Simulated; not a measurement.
Single-point calculation, with input and output: LuBi2BrO4

LuBi2BrO4 (P4/mmm, 8 atoms in the cell), computed with DFT PBE, scalar-relativistic, plane waves, PAW, no spin polarisation.

The structure derives from an entry of the Crystallography Open Database. Figures and captions count atoms from 1; the log counts them from 0 in places.

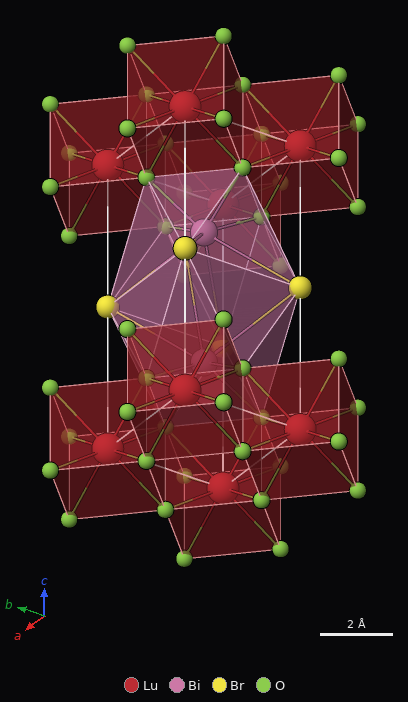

**Figure 1.** The structure (polyhedral view of the cell of the calculation, seen at an oblique angle; polyhedra are completed across the faces of the cell).

### The input
```yaml
crystal:
  lattice:
    - [3.85356012, 0.0, 0.0]
    - [0.0, 3.85356012, 0.0]
    - [0.0, 0.0, 9.15029897]
  atoms:
    - { symbol: Lu, position: [0.0, 0.0, 0.0] }
    - { symbol: Bi, position: [0.5, 0.5, 0.7293] }
    - { symbol: Bi, position: [0.5, 0.5, 0.2707] }
    - { symbol: Br, position: [0.0, 0.0, 0.5] }
    - { symbol: O, position: [0.5, 0.0, 0.854] }
    - { symbol: O, position: [0.0, 0.5, 0.854] }
    - { symbol: O, position: [0.5, 0.0, 0.146] }
    - { symbol: O, position: [0.0, 0.5, 0.146] }
basis:
  ecutwfc: 420
kpoints:
  mp_grid: { grid: [6, 6, 2] }
hamiltonian:
  xc: pbe
scf:
  occupations: { method: gaussian, width: 0.1 }
output:
  forces: true
  stress: true
  eigenvalues: true
```

Run on 8 threads of Arm Neoverse V2, 24 GiB of memory available, shared host.

Run as:
```bash
dft run input.yaml --threads 8 --pin off --max-ram 14336MiB --backend cpu --events-out ev --progress --plain --runs-dir out
```

### Output
```
Engine: dft, aarch64-unknown-linux-gnu
Pseudopotentials: kind: paw
Pseudopotential: Lu, paw, valence charge 25, recommended cutoff 420 eV (normal), Lu.paw
Pseudopotential: Bi, paw, valence charge 15, recommended cutoff 420 eV (normal), Bi.paw
Pseudopotential: Br, paw, valence charge 7, recommended cutoff 420 eV (normal), Br.paw
Pseudopotential: O, paw, valence charge 6, recommended cutoff 420 eV (normal), O.paw
Functional definition: PBE
  parameter kappa = 0.804
  parameter beta = 0.06672455060314922
  exchange = pbe_x(kappa = kappa, mu = beta*pi^2/3)
  correlation = pbe_c(beta = beta)
Crystal: 8 atoms, lattice volume = 135.881 Å³
Basis set: ecut = 420 eV, 2679 PW (Γ), exchange–correlation on 54×54×128 points (8 copies of the dense FFT grid, shifted against one another)
Bands: 52, of which v1, the nominal top of the filled ones, is band 43 counted from 1 (42 counted from 0)
Symmetry: 16 space group operations
Space group: P4/mmm (ITA 123), of the structure as read, at distance tolerance 5.1e-5 Å
k-points: 20 of 72
Non-local potential: Lu, projectors of the file, l = 0: 3, l = 1: 2, l = 2: 2, l = 3: 3
Non-local potential: Bi, projectors of the file, l = 0: 2, l = 1: 2, l = 2: 2, l = 3: 2
Non-local potential: Br, projectors of the file, l = 0: 2, l = 1: 2, l = 2: 2
Non-local potential: O, projectors of the file, l = 0: 2, l = 1: 2, l = 2: 1
PAW form: soft (Blöchl's): semilocal exchange-correlation on the pseudo side does not see the compensation charge
PAW one-centre angular grid: Lu, 590 points (default); XC on 64 Gauss nodes
PAW one-centre angular grid: Bi, 590 points (default); XC on 64 Gauss nodes
PAW one-centre angular grid: Br, 110 points (default); XC on 64 Gauss nodes
PAW one-centre angular grid: O, 110 points (default); XC on 64 Gauss nodes
Initial density: superposition of atomic densities (neutral atoms: chi_scale 0, normalization atom), corrected by the library's trained network
Initial wavefunctions: pseudopotential atomic-orbital guess
Functional: x = pbe(κ = 0.804, μ = 0.2195149727645171), c = pbe(β = 0.06672455060314922)
SCF iter   1: F=—  HF=-44584.064947 eV  |F-HF|=—  |Δ(HF+E_count)|=         —  Δρ=1.16e-3  dr2=9.44e-4  ethr=1.77e-3  ⟨swp⟩=9.1  Hψ=4892  notcnv=0  defer=1
preconditioner: auto → Resta (q_TF=auto, 2.528 Å⁻¹)  ε∞=4.3  [insulator: Δε(μ)=1.332 eV  Ē_g=16.081 eV  σ=0.100 eV  W_gap=1.00  n_scr=38 (ndim 8)  ℏωp=29.2 eV  f_vac=0.019  D(μ)=0.00/eV (n_scr^D=0)  ε∞_Penn≈4.3]
SCF iter   2: F=—  HF=-44584.064048 eV  |F-HF|=—  |Δ(HF+E_count)|=   8.98e-4  Δρ=6.31e-4  dr2=3.24e-4  ethr=1.10e-6  ⟨swp⟩=4.1  Hψ=3574  notcnv=0  defer=3
SCF iter   3: F=—  HF=-44584.064402 eV  |F-HF|=—  |Δ(HF+E_count)|=   3.54e-4  Δρ=3.23e-4  dr2=1.35e-4  ethr=3.77e-7  ⟨swp⟩=2.0  Hψ=1840  notcnv=0  defer=1
automatic band count: iteration 3 solves 51 bands in place of 52: the levels show a gap, and the empty bands left out lie too high to hold charge; the band table lists the bands solved (type scf.n_extra_bands for more)
SCF iter   4: F=—  HF=-44584.064398 eV  |F-HF|=—  |Δ(HF+E_count)|=   4.75e-6  Δρ=8.72e-5  dr2=1.33e-5  ethr=1.57e-7  ⟨swp⟩=2.4  Hψ=1868  notcnv=0  defer=1
SCF iter   5: F=—  HF=-44584.064431 eV  |F-HF|=—  |Δ(HF+E_count)|=   3.29e-5  Δρ=5.86e-5  dr2=3.28e-6  ethr=1.54e-8  ⟨swp⟩=3.0  Hψ=2489  notcnv=0  defer=1
SCF iter   6: F=—  HF=-44584.064432 eV  |F-HF|=—  |Δ(HF+E_count)|=   1.60e-6  Δρ=3.48e-5  dr2=1.19e-6  ethr=3.81e-9  ⟨swp⟩=2.9  Hψ=1916  notcnv=0  defer=1
SCF iter   7: F=-44584.064433 eV  HF=-44584.064433 eV  |F-HF|=5.83e-8  |Δ(HF+E_count)|=   5.95e-7  Δρ=6.17e-6  dr2=3.63e-8  ethr=1.16e-10  ⟨swp⟩=9.0  Hψ=7204  notcnv=0
SCF 1 converged in 7 iterations: F = -44584.064433 eV  dr2 = 3.63e-8
  greatest PAW one-centre occupation: 0.998 electrons in one spin orbital (limit 2), on the Lu atom at site 0 (counted from 0), in its partial waves of l = 0
```

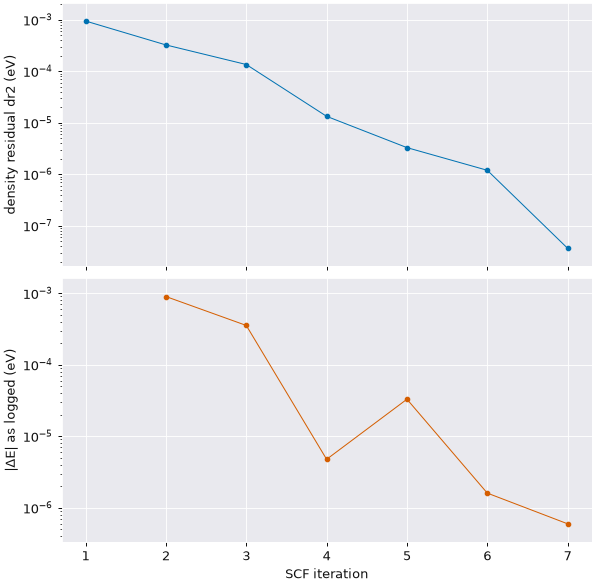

**Figure 2.** Convergence of the self-consistent field: density residual dr2 and size of the energy change against the SCF iteration. The residual falls at every step.

```
SCF converged after 7 iterations
Free energy (F): -44584.064433 eV
Harris-Foulkes:  -44584.064433 eV  (|F-HF|=5.83e-8)
Internal energy: -44584.064433 eV  (E = F + TS)
E sigma→0 (E₀):  -44584.064433 eV
Fermi energy:    10.478387 eV
--- Per-component energies (eV) ---
  E_band       = -159.335557
  E_kinetic    = 1857.991603
  E_local      = -15076.603488  (includes V_loc(G=0)·N_el)
  E_nonlocal   = 1968.678471
  E_hartree    = 6248.777367
  E_xc         = -1083.800166
  E_vxc        = -1031.267720  (∫ρ·V_xc dr)
  E_paw        = -31580.752861  (= ΣΔE_a)
  E_vpaw       = -375.693961  (= ΣTr[D̂ρ^β])
  E_aug_tail   = 0.009056  (compensation charges beyond the density's cutoff)
  E_ewald      = -6918.364415
  E_smearing   = -0.000000  (= −TS)
  E_closure    = -0.000000  (closes the sum)
  Σ components = -44584.064433   (vs F -44584.064433, Δ=0.00e0)
--- Forces (eV/Å), atoms counted from 1 ---
  atom   1  Lu     0.00000000     0.00000000     0.00000000
  atom   2  Bi     0.00000000     0.00000000     0.07575705
  atom   3  Bi    -0.00000000     0.00000000    -0.07575705
  atom   4  Br    -0.00000000    -0.00000000     0.00000000
  atom   5  O      0.00000000     0.00000000    -0.14809395
  atom   6  O      0.00000000     0.00000000    -0.14809395
  atom   7  O      0.00000000     0.00000000     0.14809395
  atom   8  O     -0.00000000     0.00000000     0.14809395
  max |Σ_I F_I| component: 1.29e-26 eV/Å
--- Stress (GPa, compression-positive) ---
        2.883290       0.000000      -0.000000
        0.000000       2.883290       0.000000
       -0.000000      -0.000000       2.666628
  P = ⅓ Tr σ = 2.8111 GPa (28.111 kbar)
--- Band table (eV; the first three rows and the last of 20) ---
  k-point 0: bands = ["-43.9069", "-14.8041", "-14.6323", "-14.6323", "-12.4862", "-12.4816", "-12.3101", "-12.2991", "-12.2971", "-12.2971", "-12.2960", "-12.2960", "-12.2277", "-12.2275", "-8.5718", "-7.8948", "-6.3650", "-5.9863", "-4.3835", "1.1668", "1.2617", "5.3727", "5.3727", "5.5791", "5.5791", "6.9022", "6.9540", "7.3157", "7.3157", "7.3499", "7.3749", "7.4727", "7.5287", "7.5287", "7.8229", "8.4073", "8.4073", "8.4258", "8.4258", "9.0431", "9.0431", "9.0773", "9.4988", "11.1411", "13.5724", "15.0038", "15.0038", "15.2349", "15.8235", "15.8235", "16.2375"]
  k-point 1: bands = ["-43.9069", "-14.8041", "-14.6323", "-14.6323", "-12.4859", "-12.4819", "-12.3084", "-12.3008", "-12.2986", "-12.2986", "-12.2946", "-12.2946", "-12.2277", "-12.2275", "-8.5634", "-7.9079", "-6.3650", "-5.9864", "-4.3696", "0.8669", "1.5768", "5.3336", "5.3336", "5.6272", "5.6272", "6.8319", "6.9045", "7.3158", "7.3158", "7.3495", "7.3923", "7.4727", "7.5354", "7.5354", "8.0278", "8.2714", "8.2714", "8.5425", "8.5425", "9.0439", "9.0439", "9.0713", "9.1941", "11.6291", "12.9990", "15.0283", "15.0283", "15.5258", "15.8037", "15.8037", "16.2375"]
  k-point 2: bands = ["-43.9062", "-14.7860", "-14.6986", "-14.6298", "-12.4662", "-12.4645", "-12.3290", "-12.3183", "-12.2969", "-12.2953", "-12.2949", "-12.2856", "-12.2319", "-12.2319", "-8.3628", "-7.7938", "-6.4217", "-6.1142", "-4.3098", "0.9875", "1.1766", "5.3476", "5.3796", "5.5354", "5.6834", "6.8374", "6.9216", "7.2889", "7.3070", "7.3445", "7.3840", "7.4610", "7.5214", "7.5821", "7.7171", "7.9784", "8.2105", "8.4682", "8.4926", "8.8374", "8.8632", "8.9312", "9.5419", "12.1814", "13.5189", "14.5091", "15.2014", "15.3429", "15.4926", "15.5999", "16.4725"]
  k-point 19: bands = ["-43.9012", "-14.8747", "-14.8747", "-14.6546", "-12.4161", "-12.4161", "-12.3917", "-12.3917", "-12.2660", "-12.2649", "-12.2640", "-12.2565", "-12.2343", "-12.2343", "-6.8726", "-6.8726", "-6.7198", "-6.7198", "-3.8776", "-0.6478", "-0.5832", "5.3321", "6.0899", "6.0899", "6.1845", "6.1845", "6.6295", "6.6391", "6.6876", "7.2464", "7.4776", "7.4776", "7.5193", "7.5673", "7.5673", "7.6162", "7.8714", "7.8714", "7.8817", "8.7747", "8.8737", "9.0323", "9.8107", "13.0305", "13.0305", "14.6150", "14.8076", "14.8076", "15.0153", "16.4240", "17.0526"]
```

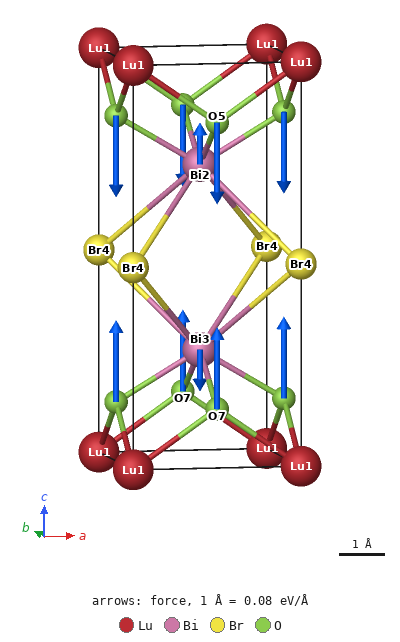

**Figure 3.** Forces on the atoms as blue arrows (ball-and-stick view of the cell of the calculation, seen slightly off an axis; atoms are numbered from 1 in the order of the input). The largest act on all 4 O atoms (0.15 eV/Å); Bi2, Bi3 (0.08 eV/Å). The geometry is not a stationary point of this energy.

### Key numbers

- outcome: converged
- space group (tolerance 0.01 Å): P4/mmm (123)
- electrons treated: 86
- free energy: −44584.0644 eV
- Fermi energy: 10.478 eV
- gap on the k-point mesh: 1.33 eV
- pressure: 2.81 GPa
- largest force (length of the vector): 0.148 eV/Å
- wall time: 1.3 s (CPU time 9 s)
- peak memory: 0.68 GiB

### Remarks

Spin–orbit coupling is left out, which matters for Bi.
